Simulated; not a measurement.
# O_i in Al₂O₃ by PBEsol and r²SCAN

An O interstitial, placed in a void with 8 neighbours (O_i) in Al₂O₃ (R3̄c), in a supercell of 80 atoms, run with PBEsol and with r²SCAN, both on PBEsol geometries, the first with 2 × 2 × 2 k-points, the second with 1 × 1 × 1 k-points. Chemical potentials are those of the pure elements in each functional. For O this is the O-rich limit, where the defect costs the least; other conditions shift all charge states alike. Each panel has its own valence edge at zero. The table lists the levels that lie inside the gap in both.

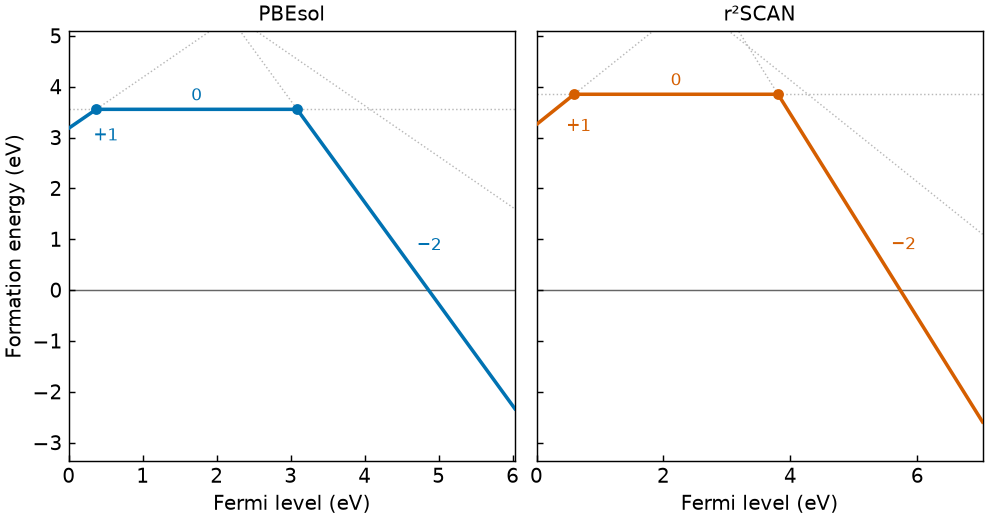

| level above the valence edge (eV) | PBEsol | r²SCAN |
| --- | --- | --- |
| ε(+1/0) | 0.37 | 0.59 |
| ε(0/−2) | 3.09 | 3.80 |
| gap | 6.03 | 7.03 |

The gap opens from 6.03 eV in PBEsol to 7.03 eV in r²SCAN. Through the gap the lowest state goes +1 → 0 → −2 in both. Of the levels inside both gaps, counted from each one's valence edge, ε(0/−2) moves the most, up by 0.72 eV. Under these conditions the neutral defect costs 3.55 eV in PBEsol and 3.85 eV in r²SCAN. The k-points differ too, so differences of a tenth of an eV needn't come from the functional. Charge states from +1 to −2 were run. Only this site was run; in some charge states another one may be lower. Where a line runs below zero the crystal would take up the defect until the Fermi level has moved. Dotted lines continue the other charge states.

Values given without a source come from calculations.

Wall times in the study that this comes from, which may hold more runs than are used here, all on 8 threads of Arm Neoverse V2, shared host:

| run | level | formula | atoms | charge | k-mesh | cutoff | runs | wall time |
| --- | --- | --- | --- | --- | --- | --- | --- | --- |
| relaxation of atoms | PBEsol | Al32O49 | 81 | -2 to 0 | 1×1×1 | 420 eV | 2 | 58 s to 2.1 min each |
| relaxation of atoms | PBEsol, spin-polarised | Al32O49 | 81 | -2 to +1 | 1×1×1 | 420 eV | 4 | 51 s to 2.6 min each |
| relaxation of atoms and bands | PBEsol | Al2O3 | 10 | 0 | 2×2×2 | 420 eV | 1 | 2 s |
| SCF, from a saved state | PBEsol | Al32O49 | 81 | -2 to 0 | 2×2×2 | 420 eV | 6 | 29 to 41 s each |
| SCF and fields at the nuclei, from a saved state | PBEsol, spin-polarised | Al32O49 | 81 | -2 to +1 | 2×2×2 | 420 eV | 4 | 79 to 94 s each |
| SCF and bands | PBEsol | Al2O3 | 10 | 0 | 4×4×4 | 420 eV | 1 | 1.9 s |
| place-levels (post-processing) | PBEsol | Al32O49 | 81 | 0 | – | – | 1 | 0.63 s |
| SCF | r2SCAN | Al32O49 | 81 | -2 to 0 | 1×1×1 | 500 eV | 2 | 13 to 14 s each |
| SCF | r2SCAN, spin-polarised | Al32O49 | 81 | -2 to +1 | 1×1×1 | 500 eV | 4 | 34 to 36 s each |
| SCF | r2SCAN | Al2O3 | 80 | 0 | 1×1×1 | 500 eV | 1 | 13 s |
| SCF and bands | r2SCAN | Al2O3 | 10 | 0 | 7×7×7 | 500 eV | 1 | 5 s |
| place-levels (post-processing) | r2SCAN | Al32O49 | 81 | 0 | – | – | 1 | 0.35 s |

Each time is that of one step. Some steps read the files of earlier runs, which need not all be listed here.
